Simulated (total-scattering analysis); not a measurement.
# Heat capacity and thermal expansion of rock-salt BaO

512 atoms of rock-salt BaO were heated step by step at zero pressure. The method: classical molecular dynamics, Morse and Coulomb pair potential with partial charges (Pedone, Malavasi, Menziani, Cormack and Segre, J. Phys. Chem. B 110, 11780 (2006)). Each point is an average over 5.2 ps; the energy holds the mean potential energy and 3/2 kT of motion. The run at 2020 K is left out, neither a sound crystal nor a full liquid.

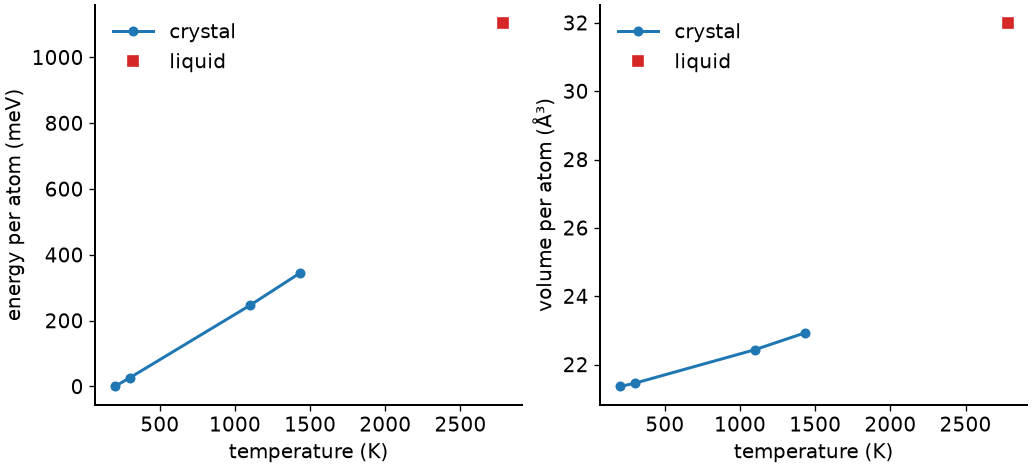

In the crystal the energy rises in a nearly straight line. Up to 1100 K its slope is 3.19 k per atom (k is Boltzmann's constant). Classical mechanics gives 3 k for atoms on harmonic springs, half in motion and half in the springs: the rule of Dulong and Petit. The small difference comes from forces that aren't quite harmonic. Quantum effects, which this run leaves out, would lower it at low temperature. The volume per atom grows with it. A straight line up to 1100 K means a linear expansion coefficient of 19 × 10⁻⁶ per K (a third of the relative slope of the volume). That is this potential's value, not a measured one. The crystal still holds at 1430 K, and the run at 2780 K is liquid. A periodic crystal has no surface where melting could begin and overheats, so these runs only say that the potential's melting point lies below 2780 K.

```
T (K)    state  energy from the first point (meV/atom)  volume (Å³/atom)
  200  crystal                                     0.0            21.358
  300  crystal                                    26.4            21.455
 1100  crystal                                   246.6            22.437
 1430  crystal                                   344.1            22.925
 2780   liquid                                  1103.9            31.990
```

Values given without a source come from calculations.

The run (LAMMPS, dynamics of 58060 steps in all, BaO, 512 atoms) took 2 min on 1 thread of Intel Xeon 6975P-C (Granite Rapids), shared host.
